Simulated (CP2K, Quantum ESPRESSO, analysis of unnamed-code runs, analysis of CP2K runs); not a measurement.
# V_O (site 2) in SiO2 (P3_121): how far do the levels depend on the basis and the functional? (CP2K), part 2 of 2

Question: at which Fermi levels does V_O (site 2) in SiO2 (P3_121) change its charge, and how much of the answer depends on the basis and the functional? The model is a cell of 72 host atoms with 1 O taken out.

CP2K 2026.2; CP2K Gaussian and plane waves DFT, PBEsol, SR-DZVP basis, GTH potentials; charged supercells in a uniform background, point-charge correction with alignment at far sites; energies and band edges count from a defect-free reference that was run again at each level.

So far. Step 2 (Band edges): The gap at this level is 6.62 eV. The plane-wave run of the sampling test gives 5.89 eV with the same functional, on its own k-points and positions; whether basis, potentials, k-points or positions make the difference was not traced.

## 3. Relaxing each charge state (continued)

Level of this step: CP2K Gaussian and plane waves DFT, PBEsol, SR-DZVP basis, GTH potentials; relaxation of all atoms of a defect supercell at fixed charge in a uniform background (CP2K).

The states that were run, at the zone centre alone, on 1 thread of Arm Neoverse V2, shared host:

| charge | moment (μB) | outcome | structures computed | largest displacement of a host atom from its site (Å) | lowest empty less highest filled level (eV) |
| --- | --- | --- | --- | --- | --- |
| 0 | 0 | converged | 20 | 0.45 | 6.14 |
| −1 | 1 | not converged | - | - | - |
| +1 | 1 | converged | 18 | 0.34 | 1.35 |
| +2 | 0 | converged | 38 | 1.34 | 4.80 |

Against the host's sites the lattice moves most at charge +2 (1.34 Å); the smallest move among the states is 0.34 Å.

## 4. Corrections and levels

A charged cell interacts with its images and the background. The point-charge term, screened by the static dielectric constant, takes that out, and the potential far from the defect is aligned with the host's. Chemical potentials: O (O2 molecule) and Si (diamond), run alike.

By state, in eV; the first energy still holds the atoms taken out or put in:

| charge | moment (μB) | energy over the host, electrons at the valence top | point-charge term | potential shift at far sites | its spread | correction |
| --- | --- | --- | --- | --- | --- | --- |
| 0 | 0 | 438.000 | 0.000 | - | - | 0.000 |
| +1 | 1 | 437.291 | 0.449 | -0.151 | 0.048 | 0.297 |
| +2 | 0 | 434.079 | 1.794 | -0.377 | 0.340 | 1.041 |

Potentials at atomic sites for charge +1, some of the atoms; distances and the model charge refer to the site on which the defect was built:

| atom | distance from that site (Å) | potential less the host's (eV) | point-charge model (eV) |
| --- | --- | --- | --- |
| Si20 | 1.650 | -0.125 | -1.013 |
| O52 | 2.656 | -0.492 | -0.315 |
| O32 | 3.549 | -0.003 | -0.050 |
| O70 | 4.143 | -0.111 | 0.055 |
| Si4 | 4.618 | -0.026 | 0.071 |
| O66 | 4.863 | -0.104 | 0.033 |
| O16 | 5.150 | -0.051 | 0.125 |
| O14 | 5.430 | 0.013 | 0.118 |
| Si5 | 5.933 | 0.011 | 0.190 |
| Si40 | 6.677 | 0.059 | 0.240 |
| O13 | 7.329 | 0.061 | 0.230 |

Over the charge states the far sites scatter by a standard deviation of up to 0.34 eV about the model, a measure of how poorly the alignment is known.

Limit set by the element alone; other compounds of these elements are not counted. Chemical potentials from the elements' reference states: O 0.00 eV, Si -8.13 eV. Formation energies (O-rich), with the Fermi level at the valence top and at the conduction bottom (gap 6.62 eV):

| charge | at valence top (eV) | at conduction bottom (eV) | correction included (eV) |
| --- | --- | --- | --- |
| +2 | 2.18 | 15.42 | 1.04 |
| +1 | 4.65 | 11.27 | 0.30 |
| 0 | 5.06 | 5.06 | 0.00 |

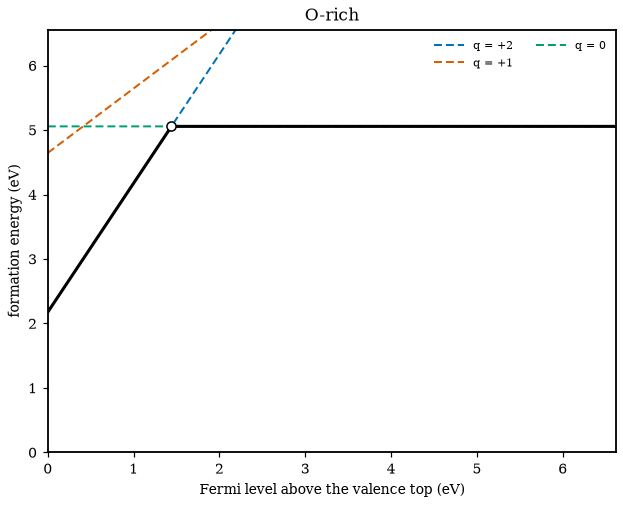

Formation energy against Fermi level; the thick line follows the lowest charge state and circles mark the transition levels.

Limit set by the element alone; other compounds of these elements are not counted. Chemical potentials from the elements' reference states: Si 0.00 eV, O -4.07 eV. Formation energy by charge state (Si-rich; gap 6.62 eV):

| charge | at valence top (eV) | at conduction bottom (eV) | correction included (eV) |
| --- | --- | --- | --- |
| +2 | -1.89 | 11.36 | 1.04 |
| +1 | 0.58 | 7.20 | 0.30 |
| 0 | 0.99 | 0.99 | 0.00 |

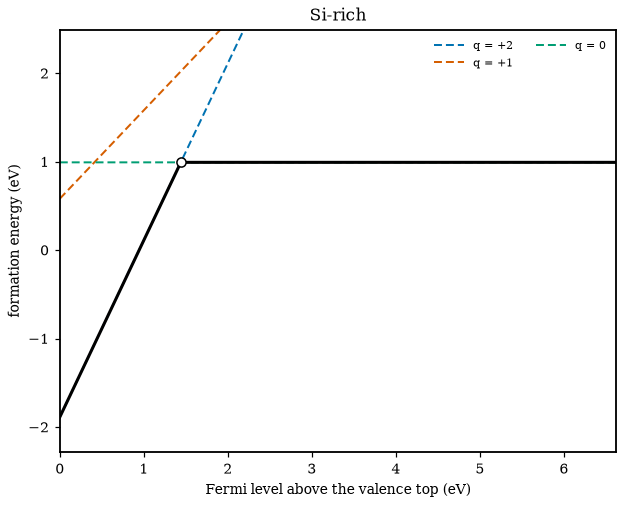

Formation energy against Fermi level; the thick line follows the lowest charge state and circles mark the transition levels.

So at this level: (+2/+1) at 2.47 eV (3.21 without the correction) and (+1/0) at 0.41 eV (0.71 without the correction), in a gap of 6.62 eV. Charge +1 is not the lowest at any Fermi level, so the levels next to it are not crossed: the charge changes at (+2/0), 1.44 eV. At the zone centre alone a defect band is sampled at one point, which in cells of this size can move these levels by tenths of an eV or more.

## 5. CP2K, HSE06, UZH-DZVP, ADMM, with orbitals at the vacancy, Γ

PBEsol makes the gap too small and spreads bound carriers. HSE06 mixes in exact exchange, which the auxiliary density matrix method (ADMM) makes affordable here, with the basis and potentials made for hybrids (UZH-DZVP); a short PBE run supplies the starting orbitals and screens the integrals. The structures are kept, so only the electrons respond.

Input file defect.inp:

```
&GLOBAL
  PROJECT defect
  RUN_TYPE ENERGY
  PRINT_LEVEL LOW
&END GLOBAL
&FORCE_EVAL
  METHOD QS
  &DFT
    BASIS_SET_FILE_NAME BASIS_MOLOPT_UZH
    BASIS_SET_FILE_NAME BASIS_ADMM_UZH
    POTENTIAL_FILE_NAME POTENTIAL_UZH
    CHARGE 2
    &AUXILIARY_DENSITY_MATRIX_METHOD
      ADMM_TYPE ADMM2
      EXCH_CORRECTION_FUNC PBEX
    &END AUXILIARY_DENSITY_MATRIX_METHOD
    WFN_RESTART_FILE_NAME start-RESTART.wfn
    &MGRID
      CUTOFF 500
      REL_CUTOFF 45
      NGRIDS 5
    &END MGRID
    &QS
      METHOD GPW
      MIN_PAIR_LIST_RADIUS -1
      EPS_DEFAULT 1.0E-10
    &END QS
    &SCF
      SCF_GUESS RESTART
      EPS_SCF 1.0E-6
      MAX_SCF 16
      &OT ON
        MINIMIZER DIIS
        PRECONDITIONER FULL_SINGLE_INVERSE
        ENERGY_GAP 0.001
      &END OT
      &OUTER_SCF ON
        EPS_SCF 1.0E-6
        MAX_SCF 12
      &END OUTER_SCF
    &END SCF
    &XC
      &XC_FUNCTIONAL
        &HYB_GGA_XC_HSE06
        &END HYB_GGA_XC_HSE06
      &END XC_FUNCTIONAL
      &HF
        FRACTION 0.25
        &SCREENING
          EPS_SCHWARZ 1.0E-6
          SCREEN_ON_INITIAL_P T
        &END SCREENING
        &MEMORY
          MAX_MEMORY 1265
        &END MEMORY
        &INTERACTION_POTENTIAL
          POTENTIAL_TYPE SHORTRANGE
          OMEGA 0.11
        &END INTERACTION_POTENTIAL
      &END HF
    &END XC
    &PRINT
      &MULLIKEN ON
        &EACH
          QS_SCF 0
          GEO_OPT 0
          CELL_OPT 0
          MD 0
        &END EACH
        ADD_LAST NUMERIC
      &END MULLIKEN
      &MO_CUBES ON
        NHOMO 8
        NLUMO 5
        WRITE_CUBE F
        &EACH
          QS_SCF 0
          GEO_OPT 0
          CELL_OPT 0
          MD 0
        &END EACH
        ADD_LAST NUMERIC
      &END MO_CUBES
      &E_DENSITY_CUBE ON
        STRIDE 2 2 2
        &EACH
          QS_SCF 0
          GEO_OPT 0
          CELL_OPT 0
          MD 0
        &END EACH
        ADD_LAST NUMERIC
      &END E_DENSITY_CUBE
      &V_HARTREE_CUBE ON
        STRIDE 2 2 2
        &EACH
          QS_SCF 0
          GEO_OPT 0
          CELL_OPT 0
          MD 0
        &END EACH
        ADD_LAST NUMERIC
      &END V_HARTREE_CUBE
    &END PRINT
  &END DFT
  &SUBSYS
    &CELL
      A 9.8299324000 0.0000000000 0.0000000000
      B 0.0000000000 8.5129712000 0.0000000000
      C 0.0000000000 0.0000000000 10.8626022000
      PERIODIC XYZ
    &END CELL
    &COORD
      Si  1.3133720000 2.2719000000 0.0844940000
      Si  3.7036840000 6.4762060000 0.0756000000
      Si  1.1192160000 6.2332300000 3.6185980000
[... 5 atom lines left out ...]
      O   0.7350090000 3.6991450000 0.5925920000
[... 15 atom lines left out ...]
      O   0.3645530000 1.6346190000 9.7797130000
[... 3 atom lines left out ...]
      O   1.3814280000 7.2385790000 7.7530800000
[... 1 atom line left out ...]
      O   1.2395810000 1.2073850000 6.7356580000
[... 31 atom lines left out ...]
      O   8.0791140000 7.9396240000 6.0842480000
[... 5 atom lines left out ...]
      O   8.1500330000 0.4962230000 8.5418140000
[... 2 atom lines left out ...]
      Og 3.7849299861 5.4603303028 6.6586985667
    &END COORD
    &KIND Og
      ELEMENT O
      BASIS_SET DZVP-MOLOPT-PBE0-GTH-q6
      BASIS_SET AUX_FIT admm-dz-q6
      GHOST T
    &END KIND
    &KIND Si
      BASIS_SET DZVP-MOLOPT-PBE0-GTH-q4
      POTENTIAL GTH-PBE0-q4
      BASIS_SET AUX_FIT admm-dz-q4
    &END KIND
    &KIND O
      BASIS_SET DZVP-MOLOPT-PBE0-GTH-q6
      POTENTIAL GTH-PBE0-q6
      BASIS_SET AUX_FIT admm-dz-q6
    &END KIND
    &PRINT
      &ATOMIC_COORDINATES ON
      &END ATOMIC_COORDINATES
      &CELL ON
      &END CELL
    &END PRINT
  &END SUBSYS
  &PRINT
    &FORCES ON
    &END FORCES
  &END PRINT
&END FORCE_EVAL
```

Input file start.inp:

```
&GLOBAL
  PROJECT start
  RUN_TYPE ENERGY
  PRINT_LEVEL LOW
&END GLOBAL
&FORCE_EVAL
  METHOD QS
  &DFT
    BASIS_SET_FILE_NAME BASIS_MOLOPT_UZH
    BASIS_SET_FILE_NAME BASIS_ADMM_UZH
    POTENTIAL_FILE_NAME POTENTIAL_UZH
    CHARGE 2
    &MGRID
      CUTOFF 500
      REL_CUTOFF 45
      NGRIDS 5
    &END MGRID
    &QS
      METHOD GPW
      EPS_DEFAULT 1.0E-10
    &END QS
    &SCF
      SCF_GUESS ATOMIC
      EPS_SCF 1.0E-4
      MAX_SCF 16
      &OT ON
        MINIMIZER DIIS
        PRECONDITIONER FULL_ALL
        ENERGY_GAP 0.001
      &END OT
      &OUTER_SCF ON
        EPS_SCF 1.0E-4
        MAX_SCF 12
      &END OUTER_SCF
    &END SCF
    &XC
      &XC_FUNCTIONAL PBE
      &END XC_FUNCTIONAL
    &END XC
    &PRINT
      &MULLIKEN ON
        &EACH
          QS_SCF 0
          GEO_OPT 0
          CELL_OPT 0
          MD 0
        &END EACH
        ADD_LAST NUMERIC
      &END MULLIKEN
      &MO_CUBES ON
        NHOMO 8
        NLUMO 5
        WRITE_CUBE F
        &EACH
          QS_SCF 0
          GEO_OPT 0
          CELL_OPT 0
          MD 0
        &END EACH
        ADD_LAST NUMERIC
      &END MO_CUBES
    &END PRINT
  &END DFT
  &SUBSYS
    &CELL
      A 9.8299324000 0.0000000000 0.0000000000
      B 0.0000000000 8.5129712000 0.0000000000
      C 0.0000000000 0.0000000000 10.8626022000
      PERIODIC XYZ
    &END CELL
    &COORD
      Si  1.3133720000 2.2719000000 0.0844940000
      Si  3.7036840000 6.4762060000 0.0756000000
      Si  1.1192160000 6.2332300000 3.6185980000
[... 5 atom lines left out ...]
      O   0.7350090000 3.6991450000 0.5925920000
[... 15 atom lines left out ...]
      O   0.3645530000 1.6346190000 9.7797130000
[... 3 atom lines left out ...]
      O   1.3814280000 7.2385790000 7.7530800000
[... 1 atom line left out ...]
      O   1.2395810000 1.2073850000 6.7356580000
[... 31 atom lines left out ...]
      O   8.0791140000 7.9396240000 6.0842480000
[... 5 atom lines left out ...]
      O   8.1500330000 0.4962230000 8.5418140000
[... 2 atom lines left out ...]
      Og 3.7849299861 5.4603303028 6.6586985667
    &END COORD
    &KIND Og
      ELEMENT O
      BASIS_SET DZVP-MOLOPT-PBE0-GTH-q6
      GHOST T
    &END KIND
    &KIND Si
      BASIS_SET DZVP-MOLOPT-PBE0-GTH-q4
      POTENTIAL GTH-PBE0-q4
    &END KIND
    &KIND O
      BASIS_SET DZVP-MOLOPT-PBE0-GTH-q6
      POTENTIAL GTH-PBE0-q6
    &END KIND
    &PRINT
      &ATOMIC_COORDINATES ON
      &END ATOMIC_COORDINATES
      &CELL ON
      &END CELL
    &END PRINT
  &END SUBSYS
  &PRINT
    &FORCES ON
    &END FORCES
  &END PRINT
&END FORCE_EVAL
```

The run is started by

```sh
> OMP_NUM_THREADS=1 cp2k.psmp -i start.inp -o start.out
> OMP_NUM_THREADS=1 cp2k.psmp -i defect.inp -o defect.out
```

Numbers of over 12 decimals in the logs are rounded to 6 here.

The log of the run:

```text
CP2K| version string:                                       CP2K version 2026.2
 CP2K| Input file name                                                defect.inp

[...]
GLOBAL| Basis set file name                                    BASIS_MOLOPT_UZH
 GLOBAL| Potential file name                                       POTENTIAL_UZH
[...]
GLOBAL| Project name                                                     defect
 GLOBAL| Run type                                                         ENERGY
[...]
GLOBAL| Total number of message passing processes                             1
 GLOBAL| Number of threads for this process                                    1
[...]
CELL| Volume [angstrom^3]:                                           909.003532
 CELL| Vector a [angstrom]:       9.830     0.000     0.000   |a| =     9.829932
 CELL| Vector b [angstrom]:       0.000     8.513     0.000   |b| =     8.512971
 CELL| Vector c [angstrom]:       0.000     0.000    10.863   |c| =    10.862602
 CELL| Angle (b,c), alpha [degree]:                                    90.000000
 CELL| Angle (a,c), beta  [degree]:                                    90.000000
 CELL| Angle (a,b), gamma [degree]:                                    90.000000
 CELL| Numerically orthorhombic:                                             YES
 CELL| Periodicity                                                           XYZ

[...]
TOTAL NUMBERS AND MAXIMUM NUMBERS

  Total number of            - Atomic kinds:                                   3
                             - Atoms:                                         72
                             - Shell sets:                                    72
[...]
Hartree-Fock Exchange energy:                               -36.137341

  Total energy:                                              -851.574816

  outer SCF iter =    1 RMS gradient =   0.72E-06 energy =       -851.5748156125
  outer SCF loop converged in   1 iterations or    9 steps

 The electron density is written in Cube    file format to the file:

 defect-ELECTRON_DENSITY-1_0.cube

 !-----------------------------------------------------------------------------!
                     Mulliken Population Analysis

 #  Atom  Element  Kind  Atomic population                           Net charge
       1     Si       1          2.629440                              1.370560
       2     Si       1          2.647864                              1.352136
       3     Si       1          2.668661                              1.331339
[...]
71     O        2          6.648581                             -0.648581
      72     O        3         -0.016569                              0.016569
 # Total charge                            376.000000                  2.000000

 !-----------------------------------------------------------------------------!

  Eigenvalues of the occupied subspace spin            1
 ---------------------------------------------
      -0.78668193     -0.77827992     -0.76046789     -0.75558658
      -0.75401628     -0.75004036     -0.74858781     -0.74536553
      -0.74072876     -0.74009236     -0.73664433     -0.73355944
[...]
0.00902284      0.01173894      0.01390591      0.01480690
 Fermi Energy [eV] :    0.402916

  Using OT eigensolver for additional unoccupied orbitals spin            1
  Lowest Eigenvalues of the unoccupied subspace spin            1
 -----------------------------------------------------
 OT| Eigensolver reached convergence in 93 iterations
       0.25023114      0.27855176      0.29760906      0.34105176
       0.35865537

 HOMO - LUMO gap [eV] :    6.406219

 ENERGY| Total FORCE_EVAL ( QS ) energy [hartree]           -851.574816
```

By state, in eV; the first energy still holds the atoms taken out or put in:

| charge | moment (μB) | energy over the host, electrons at the valence top | point-charge term | potential shift at far sites | its spread | correction |
| --- | --- | --- | --- | --- | --- | --- |
| 0 | 0 | 439.096 | 0.000 | - | - | 0.000 |
| +1 | 1 | 437.481 | 0.449 | -0.139 | 0.046 | 0.310 |
| +2 | 0 | 433.403 | 1.794 | -0.375 | 0.362 | 1.044 |

Against the first level the gap goes from 6.62 to 7.93 eV, and the level that moves most, (+1/0), from 0.41 to 1.30 eV; counted from the conduction bottom it moves by 0.41 eV, so it follows the conduction band more closely, by this count alone (no common zero is set between the two levels of method). Charge +1 is not the lowest at any Fermi level, so the levels next to it are not crossed: the charge changes at (+2/0), 2.32 eV.

## 6. Side by side

Gap and levels in eV, each above its own valence top:

| level of method | gap | (+2/+1) | (+1/0) | runs |
| --- | --- | --- | --- | --- |
| CP2K, PBEsol, SR-DZVP, with orbitals at the vacancy, Γ | 6.62 | 2.47 | 0.41 | relaxations |
| CP2K, HSE06, UZH-DZVP, ADMM, with orbitals at the vacancy, Γ | 7.93 | 3.34 | 1.30 | single points |

Formation energies in eV with the Fermi level at the valence top and the elements as references, each run at its own level:

| level of method | +2 | +1 | 0 |
| --- | --- | --- | --- |
| CP2K, PBEsol, SR-DZVP, with orbitals at the vacancy, Γ | 2.18 | 4.65 | 5.06 |
| CP2K, HSE06, UZH-DZVP, ADMM, with orbitals at the vacancy, Γ | 0.59 | 3.94 | 5.24 |

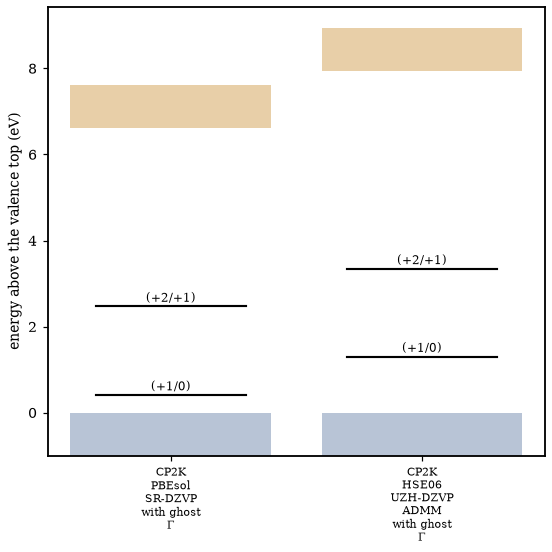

Transition levels between the valence band (below) and the conduction band (above), by level of method.

## 7. Results

```yaml
gap_of_the_host_cp2k_pbesol: 6.62 eV
gap_with_hse06: 7.93 eV
level_plus_2_over_0_cp2k_pbesol_sr_dzvp_with_orbitals_at_the_vacancy_gamma: 1.44 eV above the valence top
level_plus_2_over_0_cp2k_hse06_uzh_dzvp_admm_with_orbitals_at_the_vacancy_gamma: 2.32 eV above the valence top
```

**Reading.** At the level trusted most (CP2K, HSE06, UZH-DZVP, ADMM, with orbitals at the vacancy, Γ) the charge changes at 2.32 eV (+2/0) above the valence top, in a gap of 7.93 eV. Charge −1 was not obtained at that level, so the range of the outermost state is not bounded on that side. HSE06, with its own basis and potentials, opens the gap by 1.31 eV, and the levels move by 0.88 to 0.89 eV against the valence top (levels between neighbouring charges, crossed or not); a relaxation under the hybrid, not done here, would move them further. Runs with Quantum ESPRESSO plane-wave DFT, PBEsol, PseudoDojo 0.4.1 SR PBEsol standard potentials (one or more hit the time limit) were made too; they are left aside, since no levels on a mended reference were formed for them. CP2K warns that the screened exchange reaches further than half the cell and that total energies may suffer; neither this nor the small auxiliary basis was tested against a larger cell or plane waves, so the hybrid's gap and levels are rough. Not obtained: charge −1 with moment 1 μB (not converged). The formation energy turns negative for some Fermi levels (Si-rich), which would push the Fermi level away from there. Only the charges 0, +1 and +2 were placed; others may be stable too. With its standard share of exact exchange, a screened hybrid still makes the gap of so wide-gap an insulator too small, which bears on the distance of the levels from both edges. Keep in mind: sampling at the zone centre alone can move energies of charged and open-shell states by tenths of an eV or more in cells of this size; the images are only 8.5 Å apart; where a gas molecule sets a chemical potential or the host's formation energy, its binding is uncorrected.

[Logs are printed without paths, hosts, clocks, repeated set-up lines and the standing remarks that a program may print on its own settings, such as how far it seeks lower states.]

[Hosts, paths, dates, database ids (printed as entryN), source tags and the programs' standing remarks are cut or masked in the printed files.]

[For some hosts the program warned that the k-mesh of the response run may be too coarse for force constants and the static dielectric constant; such warnings are not shown here.]

[Charge tables in the logs are Mulliken or Hirshfeld populations, whose sizes and signs can differ; where basis functions stand at a vacancy, SIESTA counts their charge against the missing atom's valence.]

[In relaxation paths of CP2K, step 0 can be the structure after the first move, since the trajectory file begins there, and the last row can be the final structure solved once more.]

[This study's Quantum ESPRESSO runs used version 7.5.]
